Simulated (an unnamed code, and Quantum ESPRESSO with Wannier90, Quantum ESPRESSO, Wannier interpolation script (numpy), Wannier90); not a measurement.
**Do two codes agree on the Hall response of TaW?**

The same cell of TaW goes through two programs. Which numbers are robust?

Calculated with the unnamed code, and Quantum ESPRESSO with Wannier90; PBE, plane waves, spinors with spin–orbit coupling; Wannier interpolation.

## (1) Set-up

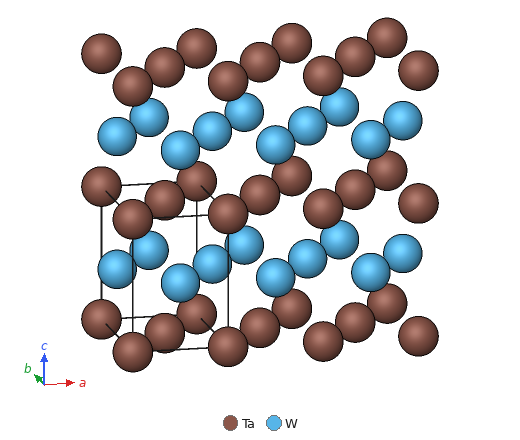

The starting structure, seen slightly off an axis (tantalum brown, tungsten blue). 3×1×2 cells are drawn. This picture shows the conventional cell, with its axes. Some periodic images of atoms are drawn too.

The cell is taken from the Materials Project. The cell comes from a database of computed structures and need not be a phase that has been made.

## (2) Self-consistent run, the unnamed code

A spin Hall current needs spin–orbit coupling here, so the states are spinors from the start. The run fixes the density and the energy scale for the windows of the Wannier step. A path through the zone is solved too, as a test for the model.

Contents of input.yaml:

```yaml
crystal:
  lattice:
    - [1.61412879, -2.3070255, 0.0]
    - [1.61412879, 2.3070255, 0.0]
    - [0.0, 0.0, 4.52139841]
  atoms:
    - { symbol: Ta, position: [0.0, 0.0, 0.0] }
    - { symbol: W, position: [0.5, 0.5, 0.5] }
kpoints:
  mp_grid: { grid: [8, 8, 5] }
  band_path:
    path:
      - [0.0, 0.0, 0.0]
      - [-0.5, 0.5, 0.0]
      - [-0.3723803206, 0.6276196794, 0.0]
      - [0.3723803206, 0.3723803206, 0.0]
      - [0.0, 0.0, 0.0]
      - [0.0, 0.0, 0.5]
    npoints: 15
scf:
  occupations: { method: fermi_dirac, width: 0.05 }
  n_extra_bands: 27
  max_iter: 120
hamiltonian:
  xc: pbe
magnetization:
  noncollinear: true
  spin_orbit: true
output:
  write_bands: true
  eigenvalues: true
checkpoint:
  write: ck
```

On the command line:

```sh
> dft run input.yaml --threads 2 --pin off --max-ram 6144MiB --backend cpu --events-out ev --progress --plain --runs-dir out
```

Numbers of over 12 decimals in the logs are rounded to 6 here.

The log of the run:

```text
scf.n_extra_bands = 27 over 27 filled bands (N_el = 27.0): the run solves 54 bands
Engine: dft, aarch64-unknown-linux-gnu
Pseudopotentials: kind: paw_fr
Pseudopotential: Ta, paw_fr, valence charge 13, recommended cutoff 420 eV (normal), Ta.paw#standard-fr
Pseudopotential: W, paw_fr, valence charge 14, recommended cutoff 420 eV (normal), W.paw#standard-fr
Functional definition: PBE
[...]
k-point 0: bands = [... 23 lower, 20.1132, 20.3072, 20.3072, 20.7974, 20.7974, 21.8826, 21.8826, 23.1571, ... 23 higher]
  k-point 1: bands = [... 23 lower, 20.1902, 20.3211, 20.3211, 20.8052, 20.8052, 20.8468, 20.8468, 22.9795, ... 23 higher]
  k-point 2: bands = [... 23 lower, 19.5120, 19.7936, 19.7936, 20.2334, 20.2334, 21.9188, 21.9188, 22.4714, ... 23 higher]
  k-point 62: bands = [... 23 lower, 18.6476, 19.7862, 19.7862, 21.3726, 21.3726, 22.0177, 22.0177, 22.7161, ... 23 higher]
[key lines of the parts left out:]
SCF converged after 8 iterations
Magnetization: |M| = 0.0000 μB,  M = (+0.0000, +0.0000, +0.0000) μB
Free energy (F): -20364.421269 eV
Fermi energy:    20.323000 eV
```

The job ended after 32 s (2 threads of Arm Neoverse N1, shared host; peak memory 0.52 GiB; 63 s of CPU time).

This step gave:

```
Fermi energy : 20.32 eV
```

The run, held to time reversal, converged; its Fermi energy lies at 20.32 eV on this program's zero.

## (3) Wannier functions

The dense sums are done on a tight-binding model made from this coarse mesh. The frozen window covers the Fermi energy, where the model has to be best; the outer window reaches high to give the trial orbitals states to project on.

Trial orbitals: Ta 6s, Ta 6p, Ta 5d, W 6s, W 6p and W 5d (36 spinor functions). The windows are counted from the Fermi energy of the run before: outer to 37.9 eV above it, frozen to 3.0 eV.

input.yaml, the sections that differ from step 2:

```yaml
kpoints:
  mp_grid: { grid: [8, 8, 5] }
checkpoint:
  read: ck
output:
  wannier:
    kmesh: [5, 5, 3]
    projections:
      - { species: Ta, l: s, shell: 6 }
      - { species: Ta, l: p, shell: 6 }
      - { species: Ta, l: d, shell: 5 }
      - { species: W, l: s, shell: 6 }
      - { species: W, l: p, shell: 6 }
      - { species: W, l: d, shell: 5 }
    seedname: w
    disentanglement: { window: [11.75, 58.2], frozen_window: [11.75, 23.32] }
# crystal, scf, hamiltonian, magnetization: as in step 2
```

The log of the run:

```text
Ta: the file doesn't list 6p, so it is added from the neutral free atom; the dataset's partial waves leave at most 8.4e-4 of an orbital's norm unspanned inside its sphere
W: the file doesn't list 6p, so it is added from the neutral free atom; the dataset's partial waves leave at most 4.2e-4 of an orbital's norm unspanned inside its sphere
[...]
Crystal: 2 atoms, lattice volume = 33.674 Å³
[...]
k-point 0: bands = [... 23 lower, 20.1132, 20.3072, 20.3072, 20.7973, 20.7973, 21.8826, 21.8826, 23.1572, ... 23 higher]
  k-point 1: bands = [... 23 lower, 20.1902, 20.3210, 20.3210, 20.8052, 20.8052, 20.8468, 20.8468, 22.9796, ... 23 higher]
  k-point 2: bands = [... 23 lower, 19.5120, 19.7935, 19.7935, 20.2333, 20.2333, 21.9189, 21.9189, 22.4716, ... 23 higher]
  k-point 62: bands = [... 23 lower, 18.6476, 19.7863, 19.7863, 21.3727, 21.3727, 22.0177, 22.0177, 22.7161, ... 23 higher]
[key lines of the parts left out:]
SCF converged after 2 iterations
Magnetization: |M| = 0.0000 μB,  M = (+0.0000, +0.0000, +0.0000) μB
Free energy (F): -20364.421269 eV
Fermi energy:    20.322986 eV
```

Elapsed: 80 s, on 2 threads; peak memory 0.78 GiB.

The run wrote the overlaps, projections and energies for the next step.

## (4) Berry-phase sums

The spin Berry curvature peaks sharply where spin–orbit coupling splits states near the Fermi energy, so the sum is repeated on finer meshes, and a temperature smooths the occupation step.

A script picks the subspace from the projections, lowers the spread by a short descent, and takes spin and orbital operators from the orthonormalised projections. Pairs of states closer than 0.02 eV are damped in the spin and orbital sums (the key broadening serves the optics alone). Meshes are rounded to multiples of the Wannier mesh, and the results are averaged over the point group, which imposes its zeros and equalities. The tops of the windows are set anew from the energies on the Wannier mesh. 

Contents of berry.in:

```
seed = w
model = projections
fermi_energy = 20.32300
temperature = 100
threads = 2
electrons = 11
meshes = 20 20 12  40 40 24  60 60 36
reduce_mesh = true
outer_window = 11.75 57.14
frozen_window = 11.75 23.32
subspace_iterations = 15
spread_steps = 150
start = atomic
broadening = 0.1
bands_file = bands.tsv
path = 0 0 0  -0.5 0.5 0  -0.37238032 0.62761968 0  0.37238032 0.37238032 0  0 0 0  0 0 0.5
check_window = 1.5
```

On the command line:

```sh
> python berry.py berry.in
```

The log of the run:

```text
Wannier interpolation of Berry-phase quantities

 bands 86, functions 36, k-points 75 (5 5 3), neighbours 8
 states in the outer window: 60 to 68; frozen: 10 to 18
 subspace: Omega_I = 35.7737 A^2 after 15 iterations; least singular value of the projections 4.81e-02; spread descent 150 steps; share on the trial orbitals 0.9900
 total spread 43.7196 A^2
   n      centre (A)                     spread (A^2)
   1   -0.0015   -0.0108    0.0009     1.0453
   2    0.0045   -0.6590   -0.5970     1.3313
   3   -0.0005    0.6321   -0.6080     1.3289
   4    0.0018   -0.5829    0.6312     1.3405
   5   -0.8874   -0.0005   -0.0008     1.3116
   6   -0.8852   -0.0013   -0.0036     1.3165
[...]
sums are averaged over 16 operations of the point group (8 with time reversal)
 Fermi level of the model for 11 electrons at 100 K: 20.2654 eV (-58 meV from the typed one)

 bands on the path within 1.5 eV of the Fermi level: miss against the run's own, r.m.s. 45.7 meV, largest 203 meV (730 levels)
 model ready after 46 s

 anomalous Hall conductivity at the Fermi level (S/cm)
   mesh            T = 0: yz          zx          xy    |  T: yz          zx          xy       seconds   points summed
   20   20   12          0.0         0.0         0.0  |         0.0         0.0         0.0      12.2      4800
   40   40   24          0.0         0.0         0.0  |         0.0         0.0         0.0      21.3      7875
   60   60   36          0.0         0.0         0.0  |         0.0         0.0         0.0      57.1     22575
 mesh 20 20 12: spin Hall z:xy x:yz y:zx    -484.1    -587.4    -483.1; orbital    4039.9    4509.5    4406.1; Nernst   0.000   0.000   0.000
 mesh 40 40 24: spin Hall z:xy x:yz y:zx    -501.1    -605.6    -517.9; orbital    4076.8    4573.0    4380.1; Nernst   0.000   0.000   0.000
 mesh 60 60 36: spin Hall z:xy x:yz y:zx    -519.8    -590.0    -509.7; orbital    4086.6    4570.4    4389.5; Nernst   0.000   0.000   0.000
 largest part removed by the averaging on the shifted mesh 20 20 12 (noise of model and mesh): ahc 4, shc 69, ohc 96

 at the Fermi level, T = 100 K: states below 10.999, density of states 1.532 /eV a cell
[...]
plasma energies xx yy zz (eV):    7.667    7.479    7.477
[...]
spin Hall conductivity ((hbar/e) S/cm); rows current, columns field
   x         0.0        0.0        0.0
             0.0        0.0     -590.0
             0.0      512.9        0.0
   y         0.0        0.0      692.4
             0.0        0.0        0.0
          -509.7        0.0        0.0
   z         0.0     -519.8        0.0
           756.6        0.0        0.0
             0.0        0.0        0.0
 orbital (atom-centred) Hall conductivity ((hbar/e) S/cm); rows current, columns field
   x         0.0        0.0        0.0
             0.0        0.0     4570.4
             0.0    -4772.5        0.0
   y         0.0        0.0    -4267.8
             0.0        0.0        0.0
          4389.5        0.0        0.0
   z         0.0     4086.6        0.0
         -4408.2        0.0        0.0
             0.0        0.0        0.0
[...]
done after 136 s
```

Wall time 2.3 min (2 threads); peak memory 0.44 GiB; 4 min of CPU time.

Counting electrons on the dense mesh moves the Fermi energy by -58 meV from the typed one; the mesh and smearing of the self-consistent run and the miss of the model all enter. All sums of the script use the moved value.

The model follows the run's bands within 1.5 eV of the Fermi energy to 46 meV r.m.s. and 203 meV at worst, inside the 50 and 400 meV that were set as limits.

On the meshes from coarse to fine the spin Hall component z:xy at 100 K reads -484, -501 and -520 (hbar/e) S/cm. The last step changes it by about 4 %, in the same direction as the step before and not much less, so it is still drifting.

T = 100 K, mesh [60, 60, 36]. Spin Hall conductivity against shift of the Fermi energy, zero at the neutral filling; values in (hbar/e) S/cm:

```csv
shift of the Fermi energy (eV),z:xy,x:yz,y:zx
-1.4,-619,-404,-448
-1.2,-639,-688,-902
-1.0,-382,-682,-861
-0.8,-52.4,-288,36.7
-0.6,-464,-171,-138
-0.4,-697,-172,-144
-0.2,-518,-215,-282
0.0,-520,-590,-510
0.2,-849,-858,-905
0.4,-977,-992,-1122
0.6,-910,-915,-1035
0.8,-924,-712,-770
1.0,-912,-798,-976
1.2,-719,-779,-777
1.4,-617,-713,-712
```

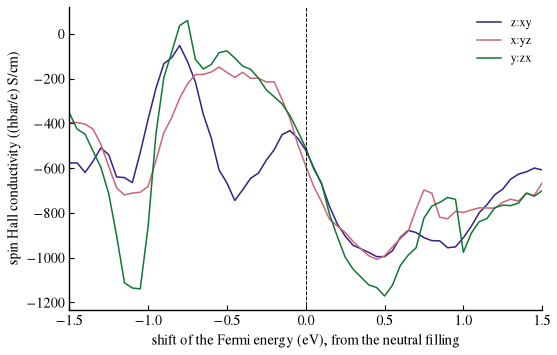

Spin Hall conductivity against shift of the Fermi energy.

## (5) The state with spin–orbit coupling, Quantum ESPRESSO

The second program starts from the same cell.

Contents of scf.in:

```
&control
  calculation = 'scf', prefix = 'w', outdir = './tmp', pseudo_dir = './pseudo'
/
&system
  ibrav = 0, nat = 2, ntyp = 2
  ecutwfc = 63
  occupations = 'smearing', smearing = 'gauss', degauss = 0.009996
  nbnd = 55
  noncolin = .true., lspinorb = .true.
/
&electrons
  conv_thr = 1e-09, mixing_beta = 0.4, mixing_mode = 'plain', electron_maxstep = 100
/
CELL_PARAMETERS angstrom
 1.61412879 -2.30702550 0.00000000
 1.61412879 2.30702550 0.00000000
 0.00000000 0.00000000 4.52139841
ATOMIC_SPECIES
 Ta 1.0 Ta.upf
 W 1.0 W.upf
ATOMIC_POSITIONS crystal
 Ta 0.00000000 0.00000000 0.00000000
 W 0.50000000 0.50000000 0.50000000
K_POINTS automatic
 10 10 6 0 0 0
```

On the command line:

```sh
> OMP_NUM_THREADS=1 mpirun -n 2 pw.x -nk 2 -in scf.in > scf.out
```

The log of the run:

```text
[excerpt: banner, timings and solver notes left out]
Program PWSCF v.7.5 starts
     bravais-lattice index     =            0
     lattice parameter (alat)  =       5.3208  a.u.
     unit-cell volume          =     227.2427 (a.u.)^3
     number of atoms/cell      =            2
     number of atomic types    =            2
     number of electrons       =        27.00
     number of Kohn-Sham states=           55
[...]
Called by electrons:
     Called by c_bands:
     Called by *egterg:
     Called by h_psi:
     General routines
     Parallel routines
=------------------------------------------------------------------------------=
   JOB DONE.
=------------------------------------------------------------------------------=
=------------------------------------------------------------------------------=
   JOB DONE.
=------------------------------------------------------------------------------=
[key lines of the parts left out:]
!    total energy              =    -282.47929101 Ry
the Fermi energy is    20.1134 ev
convergence has been achieved in   9 iterations
```

Read from the output:

- Fermi energy: 20.11 eV

The run, held to time reversal, converged; its Fermi energy lies at 20.11 eV on this program's zero.

## (6) Non-self-consistent run

This interface needs every point of a uniform mesh, without symmetry, and many empty states for the outer window.

Contents of nscf.in:

```
&control
  calculation = 'nscf', prefix = 'w', outdir = './tmp', pseudo_dir = './pseudo', verbosity = 'low'
/
&system
  ibrav = 0, nat = 2, ntyp = 2
  ecutwfc = 63
  occupations = 'smearing', smearing = 'gauss', degauss = 0.009996
  nbnd = 90
  noncolin = .true., lspinorb = .true.
  nosym = .true., noinv = .true.
/
&electrons
  conv_thr = 1e-09, mixing_beta = 0.4, mixing_mode = 'plain', electron_maxstep = 100, diago_full_acc = .true.
/
CELL_PARAMETERS angstrom
 1.61412879 -2.30702550 0.00000000
 1.61412879 2.30702550 0.00000000
 0.00000000 0.00000000 4.52139841
ATOMIC_SPECIES
 Ta 1.0 Ta.upf
 W 1.0 W.upf
ATOMIC_POSITIONS crystal
 Ta 0.00000000 0.00000000 0.00000000
 W 0.50000000 0.50000000 0.50000000
K_POINTS crystal
75
 0.0000000000 0.0000000000 0.0000000000 0.01333333
 0.0000000000 0.0000000000 0.3333333333 0.01333333
 0.0000000000 0.0000000000 0.6666666667 0.01333333
 ... (the rest of the uniform mesh)
```

On the command line:

```sh
> OMP_NUM_THREADS=1 mpirun -n 2 pw.x -nk 2 -in nscf.in > nscf.out
```

The log of the run:

```text
[excerpt: banner, timings and solver notes left out]
[banner, memory and clock lines left out]
     bravais-lattice index     =            0
     lattice parameter (alat)  =       5.3208  a.u.
     unit-cell volume          =     227.2427 (a.u.)^3
     number of atoms/cell      =            2
     number of atomic types    =            2
     number of electrons       =        27.00
     number of Kohn-Sham states=           90
     kinetic-energy cutoff     =      63.0000  Ry
     charge density cutoff     =     252.0000  Ry
[...]
44.1551  44.1551  45.3310  45.3310  47.3367  47.3367  48.2922  48.2922
    48.8506  48.8506  49.2762  49.2762  50.3156  50.3156  52.5376  52.5376
    54.1991  54.1991  54.4545  54.4545  54.8738  54.8738  55.3429  55.3429
    59.7595  59.7595  60.3704  60.3704  61.3919  61.3919  61.6780  61.6780
    62.8677  62.8677
     the Fermi energy is    20.1667 ev
     (compare with:    20.1134 eV, computed in scf)
     XML data file, pseudopotentials, collected wavefunctions
```

## (7) The interface to Wannier90

Overlaps between neighbouring points give spreads and the position operator; the spin matrices serve the spin current.

Contents of pw2wan.in:

```
&inputpp
  outdir = './tmp', prefix = 'w', seedname = 'w'
  write_mmn = .true., write_amn = .true., write_spn = .true., spn_formatted = .true.
/
```

On the command line:

```sh
> OMP_NUM_THREADS=1 mpirun -n 2 pw2wannier90.x -in pw2wan.in > pw2wannier90.out
```

The log of the run:

```text
[excerpt: banner, timings and solver notes left out]
[banner, memory and clock lines left out]
     Reading nscf_save data
     ./tmp/w.save/
     IMPORTANT: XC functional enforced from input :
     Exchange-correlation= PBE
                           (   1   4   3   4   0   0   0)
     Any further DFT definition will be discarded
     Please, verify this is what you really want
     Reading collected, re-writing distributed wavefunctions
      Spin CASE ( non-collinear )
  Wannier mode is: standalone
  -----------------
  *** Reading nnkp
  -----------------
[...]
0.000000    0.000000    0.000000  1  1  1    1.000000
[... cut ...]
  *** Compute  A projections
  Number of local k points =       75
  AMN calculated
  ---------------
  *** Compute  M
  ---------------
  Number of local k points =       75
  MMN calculated
  ------------------
  *** Compute  Spin
  ------------------
  Number of local k points =       75
  SPIN calculated
  *** Orbital terms are not computed
  *** SHC terms are not computed
  ----------------
  *** Write bands
  ----------------
  *** Plot info is not printed
  *** Parity info is not printed
  ------------
  *** Stop pp
  ------------
     Internal routines:
     Internal routines:
```

## (8) Subspace and localisation

Wannier90 first disentangles the subspace, then fixes the gauge.

Contents of w.win:

```
num_wann = 36
num_bands = 74
exclude_bands = 1-16
dis_win_max = 61.29
dis_froz_max = 23.11
dis_num_iter = 200
dis_conv_tol = 1e-7
dis_mix_ratio = 0.8
num_iter = 200
conv_tol = 1e-6
conv_window = 4
num_print_cycles = 50
guiding_centres = true
spinors = true
spn_formatted = true
write_u_matrices = true
begin projections
f=0.000000,0.000000,0.000000:s;p;d
f=0.500000,0.500000,0.500000:s;p;d
end projections
begin unit_cell_cart
ang
 1.61412879 -2.30702550 0.00000000
 1.61412879 2.30702550 0.00000000
 0.00000000 0.00000000 4.52139841
end unit_cell_cart
begin atoms_frac
Ta 0.00000000 0.00000000 0.00000000
W 0.50000000 0.50000000 0.50000000
end atoms_frac
mp_grid = 5 5 3
begin kpoints
 0.0000000000 0.0000000000 0.0000000000
 0.0000000000 0.0000000000 0.3333333333
 0.0000000000 0.0000000000 0.6666666667
 ... (the rest of the uniform mesh)
end kpoints
```

On the command line:

```sh
> OMP_NUM_THREADS=1 mpirun -n 2 wannier90.x w > wannier90.out
```

The log of the run:

```text
[excerpt: banners, tables of k-points and intermediate centres left out]
                                    SYSTEM
                                    ------
                              Lattice Vectors (Ang)
                    a_1     1.614129  -2.307025   0.000000
                    a_2     1.614129   2.307025   0.000000
                    a_3     0.000000   0.000000   4.521398
                   Unit Cell Volume:      33.67389  (Ang^3)
                        Reciprocal-Space Vectors (Ang^-1)
                    b_1     1.946309  -1.361750   0.000000
[...]
 All done: wannier90 exiting
```

Wannier90's subspace iteration was stopped at its cap, which is common practice; the check of the interpolation is the first test of the model.

Read from the output:

- gauge-invariant spread: 33.93 Å²
- diagonal spread: 0.005617 Å²
- off-diagonal spread: 6.652 Å²
- total spread: 40.59 Å²

Interpolated by postw90 (geninterp) along a path through the zone, the model misses the run's bands near the Fermi energy by 42 meV r.m.s. (188 meV at most).

(Part 1 of 2 ends here.)

[Logs and program files are shortened in this print: banners, set-up blocks, solver, clock and traceback lines can be left out without a mark of their own.]

[Logs are printed without paths, hosts, clocks, repeated set-up lines and the standing remarks that a program may print on its own settings, such as how far it seeks lower states.]

[Hosts, paths, dates, database ids (printed as entryN), source tags and the programs' standing remarks are cut or masked in the printed files.]

[Where a cell is said to come from a database of computed structures, the database is the Materials Project.]

[Lattice constants of own cells that a recipe calls measured were typed without a cited source.]
